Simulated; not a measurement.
**CoO: tests of the settings**

Aim, for CoO: test the SCF threshold.

Program: an electronic-structure code. Level of theory: DFT PBEsol, scalar-relativistic, plane waves, PAW. These are calculated values, not measurements.

4 further runs of the same task are left out: 3 that didn't finish, 1 set aside as unsound or not needed. Runs told in other sessions of the task aren't counted.

**1. The structure to begin with**

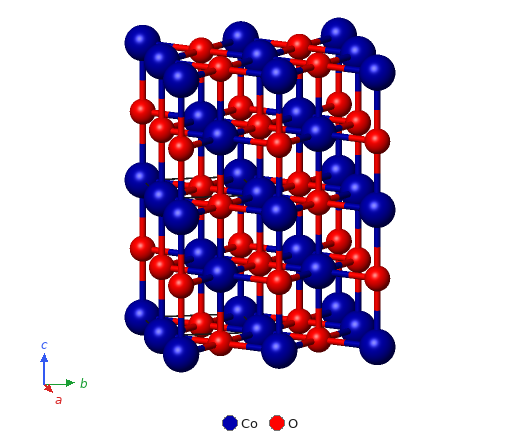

Start, viewed slightly off an axis; cobalt blue, oxygen red. 2×2×2 cells are drawn. Atoms on the faces are drawn again on the opposite ones. The cell drawn here is the conventional one.

As a file:

```
Co O
1.0
    -1.50800    1.50800    2.10725
     1.50800   -1.50800    2.10725
     1.50800    1.50800   -2.10725
Co O
1 1
Direct
  0.00000 0.00000 0.00000
  0.50000 0.50000 0.00000
```

Source of the structure: the Crystallography Open Database. It is taken as it stands there.

**2. The base input**

input.yaml

```yaml
crystal:
  lattice:
    - [-1.5080001529, 1.5080001529, 2.1072499549]
    - [1.5080001529, -1.5080001529, 2.1072499549]
    - [1.5080001529, 1.5080001529, -2.1072499549]
  atoms:
    - { symbol: Co, position: [0.0, 0.0, 0.0], spin: 2.71 }
    - { symbol: O, position: [0.5, 0.5, 0.0], spin: 0.36 }
basis:
  ecutwfc: 420
kpoints:
  mp_grid: { grid: [20, 20, 20] }
hamiltonian:
  xc: pbesol
scf:
  occupations: { method: gaussian, width: 0.1 }
output:
  forces: true
  stress: true
  eigenvalues: true
  populations: true
  write_density: true
  write_potential: true
  elf: true
  volumetric_format: npy
magnetization:
  spin_polarized: true
```

It was run beforehand and gave: -2826.1262 eV/atom at zero smearing, pressure -9.11 GPa, largest force 0.000 eV/Å, no gap on the mesh, site moments Co +2.49, O +0.34 μB, in 13 SCF cycles and 1.7 min.

**3. SCF threshold: 1e-02 eV**

input.yaml

```yaml
crystal:
  lattice:
    - [-1.5080001529, 1.5080001529, 2.1072499549]
    - [1.5080001529, -1.5080001529, 2.1072499549]
    - [1.5080001529, 1.5080001529, -2.1072499549]
  atoms:
    - { symbol: Co, position: [0.0, 0.0, 0.0], spin: 2.74 }
    - { symbol: O, position: [0.5, 0.5, 0.0], spin: 0.38 }
basis:
  ecutwfc: 420
kpoints:
  mp_grid: { grid: [20, 20, 20] }
hamiltonian:
  xc: pbesol
scf:
  occupations: { method: gaussian, width: 0.1 }
  convergence: { dr2_threshold: "0.01 eV" }
output:
  forces: true
  stress: true
  eigenvalues: true
  populations: true
magnetization:
  spin_polarized: true
```

Run with:

```sh
$ dft run input.yaml --threads 1 --pin off --max-ram 2560MiB --backend cpu --events-out ev --progress --plain --runs-dir out
```

The program printed:

```text
Warning: scf.convergence.dr2_threshold = 1e-2 eV is looser than this run's default, which is 1e-7 eV or tighter. The error in the forces grows as the threshold's square root, so leave the key out unless less accurate forces are enough
Warning: output.stress: scf.convergence.dr2_threshold = 1e-2 eV is looser than the 2e-10 eV advised for a printed stress (1e-10 eV for each atom of the cell: 2). What an SCF threshold leaves in a stress goes as its square root, and in the free energy as the threshold itself, and one threshold admits the most on a small cell: of the crystals measured, under no hybrid functional and no lock of the moments, on runs that ended without the residual-converged pass, on stresses that held no estimate of that error, the worst erred by over 100 MPa in a component at 1e-7 eV an atom and by under 5 at 1e-10. Set scf.convergence.dr2_threshold to 2e-10 eV or tighter. The threshold is an SCF's pass mark: one that does not reach it within its budget of iterations ends unconverged, or closes short of it on a stop that the run arms, and scf.convergence.dr2_threshold's page says what that costs each kind of run
Warning: RAYON_NUM_THREADS=1 ignored (pool sized by the plan → 1); use --threads N
Engine: dft, x86_64-unknown-linux-gnu
Pseudopotentials: kind: paw
Pseudopotential: Co, paw, valence charge 17, recommended cutoff 420 eV (normal), Co.paw
Pseudopotential: O, paw, valence charge 6, recommended cutoff 420 eV (normal), O.paw
Functional definition: PBEsol
  exchange = pbesol_x
  correlation = pbesol_c
Crystal: 2 atoms, lattice volume = 19.168 Å³
Basis set: ecut = 420 eV, 339 PW (Γ), exchange–correlation on 48×48×48 points (8 copies of the dense FFT grid, shifted against one another)
Bands: 18, of which v1, the nominal top of the filled ones, is band 12 counted from 1 (11 counted from 0)
Symmetry: 16 space group operations
Space group: I4/mmm (ITA 139), of the structure as read, at distance tolerance 2.7e-5 Å
Magnetic group: BNS 139.531 (UNI 1191), of the structure as read, at distance tolerance 2.7e-5 Å
k-points: 641 of 8000
Non-local potential: Co, projectors of the file, l = 0: 3, l = 1: 2, l = 2: 3, l = 3: 1
Non-local potential: O, projectors of the file, l = 0: 2, l = 1: 2, l = 2: 1
PAW form: soft (Blöchl's): semilocal exchange-correlation on the pseudo side does not see the compensation charge
PAW frozen core: Co, regenerated for the run's functional, and the local potential with it (the file was generated under x = pbe(κ = 0.804, μ = 0.2195149727645171), c = pbe(β = 0.06672455060314922))
PAW frozen core: O, regenerated for the run's functional, and the local potential with it (the file was generated under x = pbe(κ = 0.804, μ = 0.2195149727645171), c = pbe(β = 0.06672455060314922))
PAW one-centre angular grid: Co, 590 points (default); XC on 64 Gauss nodes
PAW one-centre angular grid: O, 110 points (default); XC on 64 Gauss nodes
Initial density: superposition of atomic densities (chi_scale 0.1, normalization cell, long waves kept (reshape's long-wave potential 0.00 eV rms))
Starting moments: Σ|m| = 3.12 μB on 2 of 2 sites
Initial wavefunctions: pseudopotential atomic-orbital guess
Functional: x = pbesol(κ = 0.804, μ = 0.12345679012345678), c = pbesol(β = 0.046)
SCF iter   1: F=—  HF=-5651.361363 eV  |F-HF|=—  |Δ(HF+E_count)|=         —  Δρ=1.78e-1 (↑8.26e-2 ↓1.78e-1)  dr2=8.12e0  dr2_m=1.02e0  M=1.996 μB ∫|m|=1.996 μB  β_m=0.30  ethr=3.10e-3  ⟨swp⟩=5.4  Hψ=96204  notcnv=0
Mixer restart at iter 1: flushing history
preconditioner: auto → none  [metal: Δε(μ)=0.001 eV  Ē_g=14.709 eV  σ=0.100 eV  W_gap=0.00  n_scr=8 (ndim 8)  ℏωp=32.8 eV  f_vac=0.000  D(μ)=5.20/eV (n_scr^D=112)  sad-step TF]
SCF iter   2: F=—  HF=-5651.213725 eV  |F-HF|=—  |Δ(HF+E_count)|=   1.48e-1  Δρ=6.91e-2 (↑3.77e-2 ↓6.91e-2)  dr2=1.60e0  dr2_m=1.58e-1  M=2.273 μB ∫|m|=2.274 μB  β_m=0.39  ethr=3.10e-3  ⟨swp⟩=3.0  Hψ=56779  notcnv=0  defer=1463
SCF iter   3: F=—  HF=-5651.528494 eV  |F-HF|=—  |Δ(HF+E_count)|=   3.15e-1  Δρ=3.63e-2 (↑2.57e-2 ↓3.63e-2)  dr2=9.38e-2  dr2_m=1.08e-1  M=2.660 μB ∫|m|=2.665 μB  β_m=0.49  ethr=3.10e-3  ⟨swp⟩=2.3  Hψ=41177  notcnv=0  defer=1473
SCF iter   4: F=—  HF=-5651.978146 eV  |F-HF|=—  |Δ(HF+E_count)|=   4.50e-1  Δρ=5.13e-2 (↑2.14e-2 ↓5.13e-2)  dr2=2.08e-1  dr2_m=1.83e-1  M=2.865 μB ∫|m|=2.874 μB  β_m=0.49  ethr=4.08e-4  ⟨swp⟩=2.0  Hψ=47669  notcnv=0  defer=1506
SCF iter   5: F=—  HF=-5652.196607 eV  |F-HF|=—  |Δ(HF+E_count)|=   2.18e-1  Δρ=1.93e-2 (↑1.47e-2 ↓1.93e-2)  dr2=3.70e-2  dr2_m=4.33e-2  M=2.955 μB ∫|m|=2.968 μB  β_m=0.57  ethr=4.08e-4  ⟨swp⟩=2.2  Hψ=44747  notcnv=0  defer=1506
SCF iter   6: F=—  HF=-5652.256467 eV  |F-HF|=—  |Δ(HF+E_count)|=   5.99e-2  Δρ=7.44e-3 (↑2.32e-3 ↓7.44e-3)  dr2=7.79e-3  dr2_m=1.89e-3  M=2.959 μB ∫|m|=2.975 μB  β_m=0.75  ethr=1.61e-4  ⟨swp⟩=2.3  Hψ=49183  notcnv=0  defer=1538
SCF iter   7: F=—  HF=-5652.261993 eV  |F-HF|=—  |Δ(HF+E_count)|=   5.53e-3  Δρ=2.76e-3 (↑9.02e-4 ↓2.76e-3)  dr2=1.20e-3  dr2_m=2.47e-4  M=2.953 μB ∫|m|=2.969 μB  β_m=0.78  ethr=3.39e-5  ⟨swp⟩=2.0  Hψ=28941  notcnv=0  defer=1538
SCF iter   8: F=—  HF=-5652.262114 eV  |F-HF|=—  |Δ(HF+E_count)|=   1.20e-4  Δρ=3.63e-4 (↑2.09e-4 ↓3.63e-4)  dr2=6.22e-6  dr2_m=1.23e-5  M=2.956 μB ∫|m|=2.973 μB  β_m=0.89  ethr=5.21e-6  ⟨swp⟩=2.1  Hψ=29064  notcnv=0  defer=1538
SCF iter   9: F=-5652.262110 eV  HF=-5652.262116 eV  |F-HF|=5.60e-6  |Δ(HF+E_count)|=   2.48e-6  Δρ=2.25e-4 (↑7.27e-5 ↓2.25e-4)  dr2=7.15e-6  dr2_m=2.77e-6  M=2.955 μB ∫|m|=2.972 μB  ethr=2.71e-8  ⟨swp⟩=6.0  Hψ=106634  notcnv=0
SCF 1 converged in 9 iterations: F = -5652.262110 eV  dr2 = 7.15e-6
SCF converged after 9 iterations
Magnetization: 2.9550 μB (12.9775 up, 10.0225 down)
Absolute magnetization: 2.9717 μB (∫|ρ↑−ρ↓|, with the PAW one-centre terms)
Spin contamination: 0.0075 ħ² per cell (⟨S²⟩ above its minimum at these occupations)
Per-site moments (μB) at R_I (Å): [(2.490973823597345, 0.8692406063962499), (0.34097031370425895, 0.8692406063962499)]
Free energy (F): -5652.262110 eV
Harris-Foulkes:  -5652.262116 eV  (|F-HF|=5.60e-6)
Internal energy: -5652.242823 eV  (E = F + TS)
E sigma→0 (E₀):  -5652.252467 eV
Entropy (-TS):   -0.019288 eV (-9.644 meV/atom)
Fermi energy:    13.971930 eV
--- Per-component energies (eV) ---
  E_band       = -303.929714
  E_kinetic    = 616.803803
  E_local      = -3419.607927  (includes V_loc(G=0)·N_el)
  E_nonlocal   = 515.709341
  E_hartree    = 1401.036072
  E_xc         = -226.201608
  E_vxc        = -292.211538  (∫ρ·V_xc dr)
  E_paw        = -1638.218514  (= ΣΔE_a)
  E_vpaw       = -526.581168  (= ΣTr[D̂ρ^β])
  E_aug_tail   = 0.002443  (compensation charges beyond the density's cutoff)
  E_ewald      = -2901.990140
  E_core_change = 0.223707  (= ΣΔE_core)
  E_smearing   = -0.019288  (= −TS)
  E_closure    = -0.000000  (closes the sum)
  Σ components = -5652.262110   (vs F -5652.262110, Δ=0.00e0)
--- Forces (eV/Å), atoms counted from 1 ---
  atom   1  Co     0.00000000     0.00000000    -0.00000000
  atom   2  O     -0.00000000    -0.00000000     0.00000000
  max |Σ_I F_I| component: 3.94e-31 eV/Å
--- Stress (GPa, compression-positive) ---
       -9.205763       0.000000       0.000000
        0.000000      -9.205763      -0.000000
       -0.000000      -0.000000      -8.856298
  P = ⅓ Tr σ = -9.0893 GPa (-90.893 kbar)
--- Band table (eV; the first three rows and the last of 1282) ---
  k-point 0 ↑: bands = ["-82.6748", "-46.1102", "-46.0543", "-46.0543", "-6.3980", "10.6295", "10.6392", "10.6415", "10.6673", "10.6673", "10.7406", "10.7406", "10.8385", "14.7614", "30.4272", "31.7961", "31.7961", "31.8342"]
  k-point 1 ↑: bands = ["-82.6747", "-46.1106", "-46.0552", "-46.0546", "-6.3624", "9.8518", "10.3608", "10.4216", "10.6494", "10.7183", "11.0159", "11.0907", "11.2872", "15.0195", "29.7211", "31.4873", "31.5025", "32.6850"]
  k-point 2 ↑: bands = ["-82.6744", "-46.1117", "-46.0578", "-46.0556", "-6.2596", "9.0094", "10.0714", "10.1346", "10.6536", "10.6742", "11.3217", "11.3933", "11.6981", "15.7135", "28.7544", "30.8213", "30.9061", "31.8816"]
  k-point 640 ↓: bands = ["-79.6326", "-43.1594", "-43.1105", "-43.1105", "-4.4486", "7.3545", "9.9551", "9.9551", "11.6447", "14.1329", "14.1329", "14.3497", "14.8070", "20.4601", "24.1605", "26.0303", "30.0424", "30.0424"]
--- Löwdin populations: 2 sites ---
  site symbol       q [e]    m [muB]
     0     Co     15.9208     2.5317
     1      O      6.9504     0.4297
  spilling = 0.005598 (of n_electrons = 23.000000)
```

It took 96 s on 1 thread of Intel Xeon at 2.50GHz (Skylake/Cascade Lake), shared host; peak memory 0.64 GiB.

Result: -2826.1262 eV/atom at zero smearing, pressure -9.09 GPa and no gap on the mesh. Site moments in spheres: Co +2.49, O +0.34 μB; cell moment 2.95 μB. The log warns that the SCF threshold is loose for the forces.

(Part 1 of 2 ends here.)
